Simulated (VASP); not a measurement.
# Band structures of Mg₂Si and Mg₂Ge

Mg₂Si and Mg₂Ge in one structure type (Fm3̄m), both from an LDA calculation by VASP. They differ in one element alone, Si and Ge, which stand in one column of the periodic table. Each panel has its zero at its own valence-band top.

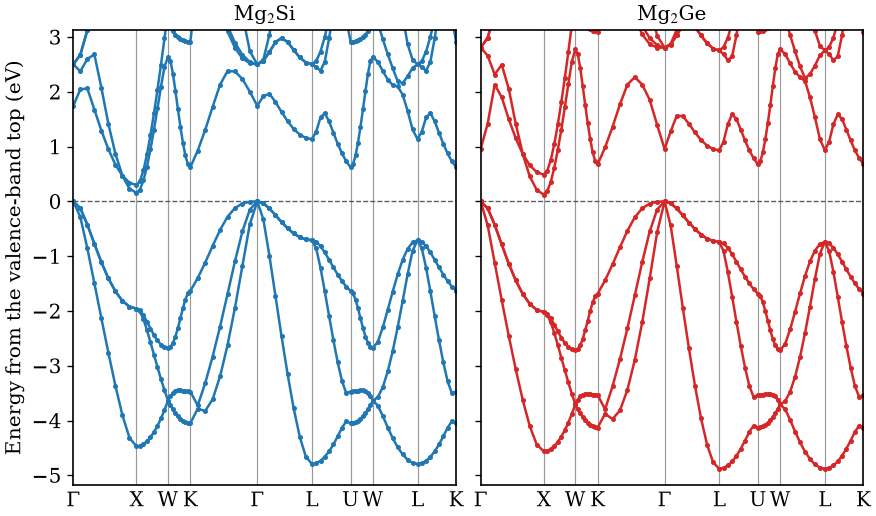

```
compound  a (Å)  gap on the path (eV)      kind  valence top  conduction bottom
   Mg₂Si   6.35                  0.15  indirect            Γ                  X
   Mg₂Ge   6.37                  0.13  indirect            Γ                  X
```

From Mg₂Si to Mg₂Ge the gap falls, from 0.15 to 0.13 eV. Both gaps are indirect on this path. Spin–orbit coupling is left out, which matters most for the heaviest of them.

What the underlying runs cost (VASP, SCF and bands, LDA, 3 atoms, k-mesh 6×6×6), on shared hosts:

| formula | cutoff | hardware | wall time |
| --- | --- | --- | --- |
| Mg2Si | 350 eV | 4 MPI ranks of Intel Xeon Platinum 8375C at 2.90GHz (Ice Lake) | 12 s |
| Mg2Ge | 360 eV | 4 MPI ranks of Intel Xeon Platinum 8559C (Emerald Rapids) | 9.2 s |
